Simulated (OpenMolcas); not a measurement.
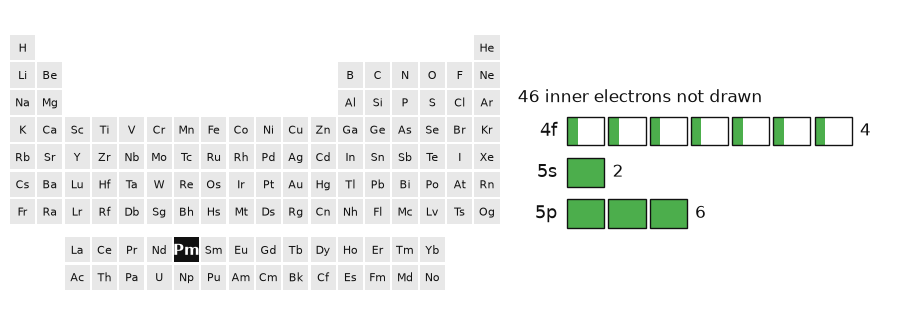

Left, the place of promethium in the periodic table; right, the outer shells of the leading configuration of the lowest level: a box for each of the 2l + 1 orbitals, shaded by the share of the shell that is filled, with the electron count at the right.

# Multiconfigurational calculation for Pm³⁺ (part 1 of 2)

- system: Pm³⁺, among 3 point charges of −1 e at 2.86 Å, trigonal planar (D3h), whose field is part of the energies.
- method: state-averaged CASSCF, active space 4 electrons in the shell 4f, basis ANO-RCC-VDZP, DKH2 scalar Hamiltonian, spin-orbit coupling by RASSI with atomic mean-field integrals (OpenMolcas)

### Key numbers

- outcome: converged
- energy of the lowest spin-free term: −10012.56422 hartree
- energy of the lowest spin-orbit level: −10012.58400 hartree
- largest spread among components of a term: 0.1 cm⁻¹
- hardware: 1 thread of Intel Xeon (Granite Rapids), 96 GiB of memory available, shared host
- wall time: 55 s

### Notes

Without dynamic correlation the splittings between terms come out too large, often by 20 to 50 %. Caveats: high states of lower spin left out of the spin-orbit mixing; point charges have no covalency; spin-free states above about 39,000 cm⁻¹ are left out of the spin-orbit step.

### The input
```
&GATEWAY
Coord
1

Pm 0.0 0.0 0.0
Basis=ANO-RCC-VDZP
Group=NoSym
NoMove
AngMom=0.0 0.0 0.0
AMFI
XField
3 Angstrom 0
2.860000 0.000000 0.000000 -1.000000
-1.430000 2.476833 0.000000 -1.000000
-1.430000 -2.476833 0.000000 -1.000000
&SEWARD
&RASSCF
FileOrb=start.orb
Symmetry=1
Spin=5
nActEl=4 0 0
Inactive=27
Ras2=7
CIRoot=35 35 1
SDav=35
CIMx=300
Iter=120 100
PrWF=0.3
OrbListing=Nothing
MaxOrb=0
>>> COPY $Project.JobIph JOB001
&RASSCF
FileOrb=start.orb
Symmetry=1
Spin=3
nActEl=4 0 0
Inactive=27
Ras2=7
CIRoot=162 162 1
SDav=210
CIMx=300
Iter=120 100
PrWF=0.3
OrbListing=Nothing
MaxOrb=0
CIOnly
>>> COPY $Project.JobIph JOB002
&RASSCF
FileOrb=start.orb
Symmetry=1
Spin=1
nActEl=4 0 0
Inactive=27
Ras2=7
CIRoot=162 162 1
SDav=196
CIMx=300
Iter=120 100
PrWF=0.3
OrbListing=Nothing
MaxOrb=0
CIOnly
>>> COPY $Project.JobIph JOB003
&RASSI
NrOfJobIphs=3 32 106 31
1 2 3 4 5 6 7 8 9 10 11 12 13 14 15 16 17 18 19 20 21 22 23 24 25 26 27
28 29 30 31 32
1 2 3 4 5 6 7 8 9 10 11 12 13 14 15 16 17 18 19 20 21 22 23 24 25 26 27
28 29 30 31 32 33 34 35 36 37 38 39 40 41 42 43 44 45 46 47 48 49 50 51
52 53 54 55 56 57 58 59 60 61 62 63 64 65 66 67 68 69 70 71 72 73 74 75
76 77 78 79 80 81 82 83 84 85 86 87 88 89 90 91 92 93 94 95 96 97 98 99
100 101 102 103 104 105 106
1 2 3 4 5 6 7 8 9 10 11 12 13 14 15 16 17 18 19 20 21 22 23 24 25 26 27
28 29 30 31
IphNames
JOB001
JOB002
JOB003
EJob
SpinOrbit
DIPRint=1.0
SOCoupling=1000.0
Subsets=2
Property=9
'ANGMOM' 1 'ANGMOM' 2 'ANGMOM' 3 'MLTPL  1' 1 'MLTPL  1' 2 'MLTPL  1' 3
'AMFI' 1 'AMFI' 2 'AMFI' 3
SOProperty=3
'ANGMOM' 1 'ANGMOM' 2 'ANGMOM' 3
```

The file start.orb holds starting orbitals from an earlier step. A driver script formed the levels outside the program, from RASSI's spin-orbit matrix and the active-space energies, averaged over the components of each term or state.

Launched with:
```bash
OMP_NUM_THREADS=1 MOLCAS_MEM=2252 MOLCAS_PROJECT=a pymolcas a.inp > a.log  # once for each step of the input, in one work folder
```

### Log (extracts)
```
--- SEWARD ---
Basis set label: PM.ANO-RCC...7S6P4D2F1G.

      Electronic valence basis set:
      ------------------
      Associated Effective Charge  61.000000 au
      Associated Actual Charge     61.000000 au
      Nuclear Model: Point charge

      Shell  nPrim  nBasis  Cartesian Spherical Contaminant
         s      25       7        X
         p      22       6        X
         d      15       4                 X
         f      11       2                 X
         g       4       1                 X
                  Relativistic Douglas-Kroll-Hess integrals:
                    - DKH order of Hamiltonian: 2
                    - DKH order of Properties : 0
                  Atomic mean-field integrals
--- RASSCF ---
Wave function specifications:
      -----------------------------

      Number of closed shell electrons          54
      Number of electrons in active shells       4
      Max number of holes in RAS1 space          0
      Max nr of electrons in RAS3 space          0
      Number of inactive orbitals               27
      Number of active orbitals                  7
      Number of secondary orbitals              34
      Spin quantum number                      2.0
      State symmetry                             1
Orbital specifications:
      -----------------------

      Symmetry species                           1
                                                 a
      Frozen orbitals                            0
      Inactive orbitals                         27
      Active orbitals                            7
      RAS1 orbitals                              0
      RAS2 orbitals                              7
      RAS3 orbitals                              0
      Secondary orbitals                        34
      Deleted orbitals                           0
      Number of basis functions                 68
      Number of CSFs                            35
      Number of root(s) required                35
      Iter CI   SX   CI       RASSCF       Energy    max ROT     max BLB   max BLB  Level Ln srch  Step   QN
          iter iter root      energy       change     param      element    value   shift minimum  type update
 Nr of preliminary CI iterations:   1
      Total energies have been shifted. Add               -10000.00 au
        1   1    8    0   -12.34895704    0.00E+00  -1.04E-01*  25  40 1 -2.89E-01*  0.07   0.00    SX    NO
        2   1    9    0   -12.46444905   -1.15E-01* -6.08E-02   22  46 1 -1.27E-01*  0.45   0.00    SX    NO
        3   1    8    0   -12.48889914   -2.45E-02* -2.53E-02   21  45 1  5.36E-02*  0.27   0.00    SX    NO
        4   1    8    0   -12.49281668   -3.92E-03* -1.42E-02   22  46 1 -2.72E-02*  0.35   0.00    SX    NO
        5   1    8    0   -12.49395381   -1.14E-03*  4.48E-03   21  45 1  1.40E-02*  0.31   0.67    QN   YES
        6   1    6    0   -12.49432292   -3.69E-04*  1.17E-04   25  47 1  4.11E-04*  0.32   1.01    QN   YES
        7   1    6    0   -12.49432328   -3.58E-07* -8.14E-05   26  43 1 -1.91E-04*  0.32   1.35    QN   YES
        8   1    5    0   -12.49432333   -4.95E-08*  3.39E-05   25  47 1  3.82E-05   0.32   1.07    QN   YES
        9   1    5    0   -12.49432333   -2.46E-09  -1.15E-05   25  37 1 -1.16E-05   0.32   1.03    QN   YES
      Convergence after  9 iterations
       10   1    5    0   -12.49432333   -3.18E-10  -1.15E-05   25  37 1 -2.56E-06   0.32   1.03    QN   YES
      Natural orbitals and occupation numbers for root  1
      sym 1:   0.505346   0.499983   0.500037   0.999913   0.500037   0.499983   0.494700
      Natural orbitals and occupation numbers for root  2
      sym 1:   0.500388   0.500000   0.500000   1.000000   0.500000   0.500000   0.499612
      Natural orbitals and occupation numbers for root  3
      sym 1:   0.512798   0.512742   0.999842   0.000158   1.000000   0.487202   0.487258
::    RASSCF root number  1 Total energy: -10012.56422457
::    RASSCF root number  2 Total energy: -10012.56422443
::    RASSCF root number  3 Total energy: -10012.56391072
::    RASSCF root number  4 Total energy: -10012.56391072
::    RASSCF root number  5 Total energy: -10012.56364781
::    RASSCF root number  6 Total energy: -10012.56364781
::    RASSCF root number  7 Total energy: -10012.56343028
::    RASSCF root number  8 Total energy: -10012.56337943
::    RASSCF root number  9 Total energy: -10012.56319821
::    RASSCF root number 10 Total energy: -10012.56319821
::    RASSCF root number 11 Total energy: -10012.56305911
::    RASSCF root number 12 Total energy: -10012.56305911
::    RASSCF root number 13 Total energy: -10012.56300954
::    RASSCF root number 14 Total energy: -10012.49489410
::    RASSCF root number 15 Total energy: -10012.49481000
::    RASSCF root number 16 Total energy: -10012.49481000
::    RASSCF root number 17 Total energy: -10012.49449239
::    RASSCF root number 18 Total energy: -10012.49449239
::    RASSCF root number 19 Total energy: -10012.49434476
::    RASSCF root number 20 Total energy: -10012.49362807
::    RASSCF root number 21 Total energy: -10012.49359742
::    RASSCF root number 22 Total energy: -10012.45487720
::    RASSCF root number 23 Total energy: -10012.45482842
::    RASSCF root number 24 Total energy: -10012.45482842
::    RASSCF root number 25 Total energy: -10012.45481510
::    RASSCF root number 26 Total energy: -10012.45481510
::    RASSCF root number 27 Total energy: -10012.45466596
::    RASSCF root number 28 Total energy: -10012.45466596
::    RASSCF root number 29 Total energy: -10012.45458268
::    RASSCF root number 30 Total energy: -10012.45455431
--- RASSCF ---
Wave function specifications:
      -----------------------------

      Number of closed shell electrons          54
      Number of electrons in active shells       4
      Max number of holes in RAS1 space          0
      Max nr of electrons in RAS3 space          0
      Number of inactive orbitals               27
      Number of active orbitals                  7
      Number of secondary orbitals              34
      Spin quantum number                      1.0
      State symmetry                             1
Orbital specifications:
      -----------------------

      Symmetry species                           1
                                                 a
      Frozen orbitals                            0
      Inactive orbitals                         27
      Active orbitals                            7
      RAS1 orbitals                              0
      RAS2 orbitals                              7
      RAS3 orbitals                              0
      Secondary orbitals                        34
      Deleted orbitals                           0
      Number of basis functions                 68
      Number of CSFs                           210
      Number of root(s) required               162
      Iter CI   SX   CI       RASSCF       Energy    max ROT     max BLB   max BLB  Level Ln srch  Step   QN
          iter iter root      energy       change     param      element    value   shift minimum  type update
 Nr of preliminary CI iterations:   1
        1   1    0    0-10012.40015306    0.00E+00   0.00E+00   31  56 1 -6.69E-03*  0.00   0.00    SX    NO
      Natural orbitals and occupation numbers for root  1
      sym 1:   0.543836   0.574587   0.599287   0.567213   0.599287   0.574587   0.541204
      Natural orbitals and occupation numbers for root  2
      sym 1:   0.544720   0.599147   0.593515   0.574157   0.597389   0.549269   0.541803
      Natural orbitals and occupation numbers for root  3
      sym 1:   0.544816   0.549349   0.599201   0.573992   0.593449   0.597474   0.541719
::    RASSCF root number  1 Total energy: -10012.48114795
::    RASSCF root number  2 Total energy: -10012.48113622
::    RASSCF root number  3 Total energy: -10012.48113622
::    RASSCF root number  4 Total energy: -10012.48110184
::    RASSCF root number  5 Total energy: -10012.48110184
::    RASSCF root number  6 Total energy: -10012.48104935
::    RASSCF root number  7 Total energy: -10012.48104440
::    RASSCF root number  8 Total energy: -10012.48097410
::    RASSCF root number  9 Total energy: -10012.48097410
::    RASSCF root number 10 Total energy: -10012.48088606
::    RASSCF root number 11 Total energy: -10012.48088606
::    RASSCF root number 12 Total energy: -10012.48078435
::    RASSCF root number 13 Total energy: -10012.48078434
::    RASSCF root number 14 Total energy: -10012.48067079
::    RASSCF root number 15 Total energy: -10012.48067079
::    RASSCF root number 16 Total energy: -10012.45901220
::    RASSCF root number 17 Total energy: -10012.45901220
::    RASSCF root number 18 Total energy: -10012.45847956
::    RASSCF root number 19 Total energy: -10012.45847956
::    RASSCF root number 20 Total energy: -10012.45796551
::    RASSCF root number 21 Total energy: -10012.45795504
::    RASSCF root number 22 Total energy: -10012.45751462
::    RASSCF root number 23 Total energy: -10012.45751462
::    RASSCF root number 24 Total energy: -10012.45721243
::    RASSCF root number 25 Total energy: -10012.45721243
::    RASSCF root number 26 Total energy: -10012.45710557
::    RASSCF root number 27 Total energy: -10012.45006011
::    RASSCF root number 28 Total energy: -10012.45006011
::    RASSCF root number 29 Total energy: -10012.44951124
::    RASSCF root number 30 Total energy: -10012.44948816
--- RASSCF ---
Wave function specifications:
      -----------------------------

      Number of closed shell electrons          54
      Number of electrons in active shells       4
      Max number of holes in RAS1 space          0
      Max nr of electrons in RAS3 space          0
      Number of inactive orbitals               27
      Number of active orbitals                  7
      Number of secondary orbitals              34
      Spin quantum number                      0.0
      State symmetry                             1
Orbital specifications:
      -----------------------

      Symmetry species                           1
                                                 a
      Frozen orbitals                            0
      Inactive orbitals                         27
      Active orbitals                            7
      RAS1 orbitals                              0
      RAS2 orbitals                              7
      RAS3 orbitals                              0
      Secondary orbitals                        34
      Deleted orbitals                           0
      Number of basis functions                 68
      Number of CSFs                           196
      Number of root(s) required               162
      Iter CI   SX   CI       RASSCF       Energy    max ROT     max BLB   max BLB  Level Ln srch  Step   QN
          iter iter root      energy       change     param      element    value   shift minimum  type update
 Nr of preliminary CI iterations:   1
        1   1    0    0-10012.33036784    0.00E+00   0.00E+00   31  56 1 -1.19E-02*  0.00   0.00    SX    NO
      Natural orbitals and occupation numbers for root  1
      sym 1:   0.416711   0.682505   0.427326   0.962880   0.416711   0.682505   0.411362
      Natural orbitals and occupation numbers for root  2
      sym 1:   0.736282   0.655227   0.214109   0.895946   0.409707   0.626521   0.462207
      Natural orbitals and occupation numbers for root  3
      sym 1:   0.215531   0.650040   0.390927   0.896407   0.732482   0.631247   0.483365
::    RASSCF root number  1 Total energy: -10012.43136392
::    RASSCF root number  2 Total energy: -10012.43132340
::    RASSCF root number  3 Total energy: -10012.43132340
::    RASSCF root number  4 Total energy: -10012.43120399
::    RASSCF root number  5 Total energy: -10012.43120399
::    RASSCF root number  6 Total energy: -10012.43102881
::    RASSCF root number  7 Total energy: -10012.43099002
::    RASSCF root number  8 Total energy: -10012.43074729
::    RASSCF root number  9 Total energy: -10012.43074729
::    RASSCF root number 10 Total energy: -10012.43042302
::    RASSCF root number 11 Total energy: -10012.43042302
::    RASSCF root number 12 Total energy: -10012.43003256
::    RASSCF root number 13 Total energy: -10012.43003236
::    RASSCF root number 14 Total energy: -10012.42956011
::    RASSCF root number 15 Total energy: -10012.42956011
::    RASSCF root number 16 Total energy: -10012.42896944
::    RASSCF root number 17 Total energy: -10012.42896944
::    RASSCF root number 18 Total energy: -10012.41580301
::    RASSCF root number 19 Total energy: -10012.41580301
::    RASSCF root number 20 Total energy: -10012.41524251
::    RASSCF root number 21 Total energy: -10012.41524251
::    RASSCF root number 22 Total energy: -10012.41511632
::    RASSCF root number 23 Total energy: -10012.40494493
::    RASSCF root number 24 Total energy: -10012.40494493
::    RASSCF root number 25 Total energy: -10012.40427661
::    RASSCF root number 26 Total energy: -10012.40426068
::    RASSCF root number 27 Total energy: -10012.40356178
::    RASSCF root number 28 Total energy: -10012.40356178
::    RASSCF root number 29 Total energy: -10012.40306909
::    RASSCF root number 30 Total energy: -10012.40306909
```

(Continued in part 2.)
